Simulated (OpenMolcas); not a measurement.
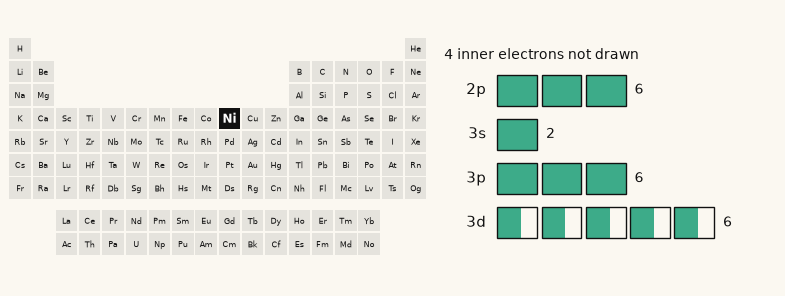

Left, the place of nickel in the periodic table; right, the outer shells of the leading configuration of the lowest level: a box for each of the 2l + 1 orbitals, shaded by the share of the shell that is filled, with the electron count at the right.

# Ni⁴⁺: multiconfigurational calculation (part 1 of 2)

Ni⁴⁺, among 6 point charges of −1.43 e at 1.75 Å, octahedron (Oh), whose field is part of the energies. Computed at this level: state-averaged CASSCF, active space 6 electrons in the shell 3d, basis ANO-RCC-VDZP, DKH2 scalar Hamiltonian, spin-orbit coupling by RASSI with atomic mean-field integrals (OpenMolcas).

**The input**
```
&GATEWAY
Coord
1

Ni 0.0 0.0 0.0
Basis=ANO-RCC-VDZP
Group=XYZ
NoMove
AngMom=0.0 0.0 0.0
AMFI
XField
3 Angstrom 0
1.750000 0.000000 0.000000 -1.430000
0.000000 1.750000 0.000000 -1.430000
0.000000 0.000000 1.750000 -1.430000
&SEWARD
&RASSCF
FileOrb=start.orb
Symmetry=1
Spin=5
nActEl=6 0 0
Inactive=3 6
Ras2=5 0
CIRoot=5 5 1
SDav=5
CIMx=300
Iter=120 100
PrWF=0.3
OrbListing=Nothing
MaxOrb=0
>>> COPY $Project.JobIph JOB001
&RASSCF
FileOrb=start.orb
Symmetry=1
Spin=3
nActEl=6 0 0
Inactive=3 6
Ras2=5 0
CIRoot=45 45 1
SDav=45
CIMx=300
Iter=120 100
PrWF=0.3
OrbListing=Nothing
MaxOrb=0
>>> COPY $Project.JobIph JOB002
&RASSCF
FileOrb=start.orb
Symmetry=1
Spin=1
nActEl=6 0 0
Inactive=3 6
Ras2=5 0
CIRoot=50 50 1
SDav=50
CIMx=300
Iter=120 100
PrWF=0.3
OrbListing=Nothing
MaxOrb=0
>>> COPY $Project.JobIph JOB003
&RASSI
NrOfJobIphs=3 5 45 50
1 2 3 4 5
1 2 3 4 5 6 7 8 9 10 11 12 13 14 15 16 17 18 19 20 21 22 23 24 25 26 27
28 29 30 31 32 33 34 35 36 37 38 39 40 41 42 43 44 45
1 2 3 4 5 6 7 8 9 10 11 12 13 14 15 16 17 18 19 20 21 22 23 24 25 26 27
28 29 30 31 32 33 34 35 36 37 38 39 40 41 42 43 44 45 46 47 48 49 50
IphNames
JOB001
JOB002
JOB003
EJob
SpinOrbit
DIPRint=1.0
SOCoupling=1000.0
Subsets=2
Property=9
'ANGMOM' 1 'ANGMOM' 2 'ANGMOM' 3 'MLTPL  1' 1 'MLTPL  1' 2 'MLTPL  1' 3
'AMFI' 1 'AMFI' 2 'AMFI' 3
SOProperty=3
'ANGMOM' 1 'ANGMOM' 2 'ANGMOM' 3
```

The file start.orb holds starting orbitals from an earlier step. A driver script formed the levels outside the program, from RASSI's spin-orbit matrix and the active-space energies, averaged over the components of each term or state.

Hardware: 1 CPU thread, shared host.

Command:
```bash
OMP_NUM_THREADS=1 MOLCAS_MEM=1689 MOLCAS_PROJECT=a pymolcas a.inp > a.log  # once for each step of the input, in one work folder
```

**The program's output (extracts)**
```
--- SEWARD ---
Basis set label: NI.ANO-RCC...5S4P2D1F.

      Electronic valence basis set:
      ------------------
      Associated Effective Charge  28.000000 au
      Associated Actual Charge     28.000000 au
      Nuclear Model: Point charge

      Shell  nPrim  nBasis  Cartesian Spherical Contaminant
         s      21       5        X
         p      15       4        X
         d      10       2                 X
         f       6       1                 X
                  Relativistic Douglas-Kroll-Hess integrals:
                    - DKH order of Hamiltonian: 2
                    - DKH order of Properties : 0
                  Atomic mean-field integrals
--- RASSCF ---
Wave function specifications:
      -----------------------------

      Number of closed shell electrons          18
      Number of electrons in active shells       6
      Max number of holes in RAS1 space          0
      Max nr of electrons in RAS3 space          0
      Number of inactive orbitals                9
      Number of active orbitals                  5
      Number of secondary orbitals              20
      Spin quantum number                      2.0
      State symmetry                             1
Orbital specifications:
      -----------------------

      Symmetry species                           1   2
                                                ag  au
      Frozen orbitals                            0   0
      Inactive orbitals                          3   6
      Active orbitals                            5   0
      RAS1 orbitals                              0   0
      RAS2 orbitals                              5   0
      RAS3 orbitals                              0   0
      Secondary orbitals                         7  13
      Deleted orbitals                           0   0
      Number of basis functions                 15  19
      Number of CSFs                             5
      Number of root(s) required                 5
      Iter CI   SX   CI       RASSCF       Energy    max ROT     max BLB   max BLB  Level Ln srch  Step   QN
          iter iter root      energy       change     param      element    value   shift minimum  type update
 Nr of preliminary CI iterations:   1
      Total energies have been shifted. Add                -1000.00 au
        1   1    5    0  -524.49927295    0.00E+00  -2.10E-01*   8  15 1  8.77E-01*  0.00   0.00    SX    NO
        2   1    5    0  -525.33425580   -8.35E-01* -4.02E-02    6  12 2  4.08E-01*  0.00   0.00    SX    NO
        3   1    5    0  -525.37050104   -3.62E-02* -3.36E-02    6  12 2 -1.01E-01*  0.00   0.00    SX    NO
        4   1    5    0  -525.37811505   -7.61E-03*  1.84E-02    6  12 2  7.64E-02*  0.00   0.00    SX    NO
        5   1    5    0  -525.38047933   -2.36E-03* -6.82E-03    6  12 2 -4.29E-02*  0.00   0.62    QN   YES
        6   1    4    0  -525.38183345   -1.35E-03*  3.22E-04    6  12 2 -1.26E-03*  0.00   1.04    QN   YES
        7   1    3    0  -525.38183560   -2.15E-06* -4.24E-06    6  12 2  5.90E-05   0.00   1.00    QN   YES
        8   1    3    0  -525.38183560   -1.38E-09  -6.37E-07    5  11 2  7.14E-06   0.00   1.14    QN   YES
      Convergence after  8 iterations
        9   1    3    0  -525.38183560   -2.05E-11  -6.37E-07    3   9 1 -2.10E-08   0.00   1.14    QN   YES
      Natural orbitals and occupation numbers for root  1
      sym 1:   2.000000   1.000000   1.000000   1.000000   1.000000
      Natural orbitals and occupation numbers for root  2
      sym 1:   2.000000   1.000000   1.000000   1.000000   1.000000
      Natural orbitals and occupation numbers for root  3
      sym 1:   1.000000   1.000000   1.000000   2.000000   1.000000
::    RASSCF root number  1 Total energy:  -1525.38751173
::    RASSCF root number  2 Total energy:  -1525.38751173
::    RASSCF root number  3 Total energy:  -1525.38751173
::    RASSCF root number  4 Total energy:  -1525.37332141
::    RASSCF root number  5 Total energy:  -1525.37332141
--- RASSCF ---
Wave function specifications:
      -----------------------------

      Number of closed shell electrons          18
      Number of electrons in active shells       6
      Max number of holes in RAS1 space          0
      Max nr of electrons in RAS3 space          0
      Number of inactive orbitals                9
      Number of active orbitals                  5
      Number of secondary orbitals              20
      Spin quantum number                      1.0
      State symmetry                             1
Orbital specifications:
      -----------------------

      Symmetry species                           1   2
                                                ag  au
      Frozen orbitals                            0   0
      Inactive orbitals                          3   6
      Active orbitals                            5   0
      RAS1 orbitals                              0   0
      RAS2 orbitals                              5   0
      RAS3 orbitals                              0   0
      Secondary orbitals                         7  13
      Deleted orbitals                           0   0
      Number of basis functions                 15  19
      Number of CSFs                            45
      Number of root(s) required                45
      Iter CI   SX   CI       RASSCF       Energy    max ROT     max BLB   max BLB  Level Ln srch  Step   QN
          iter iter root      energy       change     param      element    value   shift minimum  type update
 Nr of preliminary CI iterations:   1
      Total energies have been shifted. Add                -1000.00 au
        1   1    3    0  -525.17850954    0.00E+00   8.87E-03    6  13 1 -2.40E-02*  0.00   0.00    SX    NO
        2   1    4    0  -525.17914536   -6.36E-04*  3.66E-03    6  12 2 -1.91E-02*  0.00   0.00    SX    NO
        3   1    4    0  -525.17926540   -1.20E-04*  2.42E-03    6  12 2  9.16E-03*  0.00   0.00    SX    NO
        4   1    4    0  -525.17930675   -4.13E-05* -1.43E-03    6  12 2 -5.81E-03*  0.00   0.00    SX    NO
        5   1    4    0  -525.17932180   -1.51E-05*  5.38E-04    6  12 2  3.46E-03*  0.00   0.62    QN   YES
        6   1    3    0  -525.17933035   -8.55E-06* -1.17E-06    6  12 2  4.70E-06   0.00   1.00    QN   YES
        7   1    2    0  -525.17933035   -2.82E-11  -2.70E-08    6  12 2 -2.22E-07   0.00   1.01    QN   YES
      Convergence after  7 iterations
        8   1    2    0  -525.17933035    1.36E-12  -2.70E-08    6  12 2 -3.08E-08   0.00   1.01    QN   YES
      Natural orbitals and occupation numbers for root  1
      sym 1:   0.960790   1.262875   0.454570   1.687506   1.634259
      Natural orbitals and occupation numbers for root  2
      sym 1:   1.690728   0.496261   1.604263   1.291644   0.917103
      Natural orbitals and occupation numbers for root  3
      sym 1:   1.689306   1.313819   0.887914   1.585200   0.523760
::    RASSCF root number  1 Total energy:  -1525.25936874
::    RASSCF root number  2 Total energy:  -1525.25936874
::    RASSCF root number  3 Total energy:  -1525.25936874
::    RASSCF root number  4 Total energy:  -1525.25486738
::    RASSCF root number  5 Total energy:  -1525.25486738
::    RASSCF root number  6 Total energy:  -1525.25486738
::    RASSCF root number  7 Total energy:  -1525.24861091
::    RASSCF root number  8 Total energy:  -1525.24861091
::    RASSCF root number  9 Total energy:  -1525.24861091
::    RASSCF root number 10 Total energy:  -1525.24546164
::    RASSCF root number 11 Total energy:  -1525.24546164
::    RASSCF root number 12 Total energy:  -1525.23644278
::    RASSCF root number 13 Total energy:  -1525.23644278
::    RASSCF root number 14 Total energy:  -1525.23644278
::    RASSCF root number 15 Total energy:  -1525.22993957
::    RASSCF root number 16 Total energy:  -1525.22993957
::    RASSCF root number 17 Total energy:  -1525.22993957
::    RASSCF root number 18 Total energy:  -1525.22587969
::    RASSCF root number 19 Total energy:  -1525.22587969
::    RASSCF root number 20 Total energy:  -1525.22587969
::    RASSCF root number 21 Total energy:  -1525.22571775
::    RASSCF root number 22 Total energy:  -1525.22023867
::    RASSCF root number 23 Total energy:  -1525.22023867
::    RASSCF root number 24 Total energy:  -1525.22023867
::    RASSCF root number 25 Total energy:  -1525.21380118
::    RASSCF root number 26 Total energy:  -1525.21380118
::    RASSCF root number 27 Total energy:  -1525.20773853
::    RASSCF root number 28 Total energy:  -1525.20762485
::    RASSCF root number 29 Total energy:  -1525.20762485
::    RASSCF root number 30 Total energy:  -1525.20762485
--- RASSCF ---
Wave function specifications:
      -----------------------------

      Number of closed shell electrons          18
      Number of electrons in active shells       6
      Max number of holes in RAS1 space          0
      Max nr of electrons in RAS3 space          0
      Number of inactive orbitals                9
      Number of active orbitals                  5
      Number of secondary orbitals              20
      Spin quantum number                      0.0
      State symmetry                             1
Orbital specifications:
      -----------------------

      Symmetry species                           1   2
                                                ag  au
      Frozen orbitals                            0   0
      Inactive orbitals                          3   6
      Active orbitals                            5   0
      RAS1 orbitals                              0   0
      RAS2 orbitals                              5   0
      RAS3 orbitals                              0   0
      Secondary orbitals                         7  13
      Deleted orbitals                           0   0
      Number of basis functions                 15  19
      Number of CSFs                            50
      Number of root(s) required                50
      Iter CI   SX   CI       RASSCF       Energy    max ROT     max BLB   max BLB  Level Ln srch  Step   QN
          iter iter root      energy       change     param      element    value   shift minimum  type update
 Nr of preliminary CI iterations:   1
      Total energies have been shifted. Add                -1000.00 au
        1   1    3    0  -525.07848829    0.00E+00  -3.84E-03    4  11 1 -9.88E-03*  0.00   0.00    SX    NO
        2   1    4    0  -525.07864722   -1.59E-04* -1.59E-03    6  10 2 -9.37E-03*  0.00   0.00    SX    NO
        3   1    4    0  -525.07867723   -3.00E-05*  1.05E-03    6  10 2  4.50E-03*  0.00   0.00    SX    NO
        4   1    4    0  -525.07868765   -1.04E-05*  6.24E-04    6  10 2 -2.86E-03*  0.00   0.00    SX    NO
        5   1    4    0  -525.07869146   -3.80E-06*  2.36E-04    6  10 2  1.71E-03*  0.00   0.62    QN   YES
        6   1    2    0  -525.07869364   -2.18E-06* -3.37E-07    4  11 1 -1.21E-06   0.00   1.00    QN   YES
        7   1    2    0  -525.07869364   -4.32E-12  -1.74E-08    6  10 2 -1.57E-07   0.00   1.02    QN   YES
      Convergence after  7 iterations
        8   1    2    0  -525.07869364    1.36E-12  -1.74E-08    6  10 2 -1.53E-08   0.00   1.02    QN   YES
      Natural orbitals and occupation numbers for root  1
      sym 1:   1.854075   1.854075   1.854075   0.218888   0.218888
      Natural orbitals and occupation numbers for root  2
      sym 1:   1.773445   0.888951   1.900145   1.122990   0.314469
      Natural orbitals and occupation numbers for root  3
      sym 1:   1.897590   1.809672   1.089245   0.283489   0.920004
::    RASSCF root number  1 Total energy:  -1525.20302537
::    RASSCF root number  2 Total energy:  -1525.19608649
::    RASSCF root number  3 Total energy:  -1525.19608649
::    RASSCF root number  4 Total energy:  -1525.19608649
::    RASSCF root number  5 Total energy:  -1525.18935196
::    RASSCF root number  6 Total energy:  -1525.18935196
::    RASSCF root number  7 Total energy:  -1525.18935196
::    RASSCF root number  8 Total energy:  -1525.18093116
::    RASSCF root number  9 Total energy:  -1525.18093116
::    RASSCF root number 10 Total energy:  -1525.17910156
::    RASSCF root number 11 Total energy:  -1525.17784065
::    RASSCF root number 12 Total energy:  -1525.17784065
::    RASSCF root number 13 Total energy:  -1525.17784065
::    RASSCF root number 14 Total energy:  -1525.17725426
::    RASSCF root number 15 Total energy:  -1525.17382673
::    RASSCF root number 16 Total energy:  -1525.17382673
::    RASSCF root number 17 Total energy:  -1525.17382673
::    RASSCF root number 18 Total energy:  -1525.16947384
::    RASSCF root number 19 Total energy:  -1525.16947384
::    RASSCF root number 20 Total energy:  -1525.16233795
::    RASSCF root number 21 Total energy:  -1525.16233795
::    RASSCF root number 22 Total energy:  -1525.16233795
::    RASSCF root number 23 Total energy:  -1525.13563305
::    RASSCF root number 24 Total energy:  -1525.12658966
::    RASSCF root number 25 Total energy:  -1525.12658966
::    RASSCF root number 26 Total energy:  -1525.12658966
::    RASSCF root number 27 Total energy:  -1525.11356111
::    RASSCF root number 28 Total energy:  -1525.11356111
::    RASSCF root number 29 Total energy:  -1525.08262176
::    RASSCF root number 30 Total energy:  -1525.08014609
```

(Continued in part 2.) Outcome of the run: converged.

Timing: the OpenMolcas run behind this took 20 s of wall time on one thread (processor not recorded).
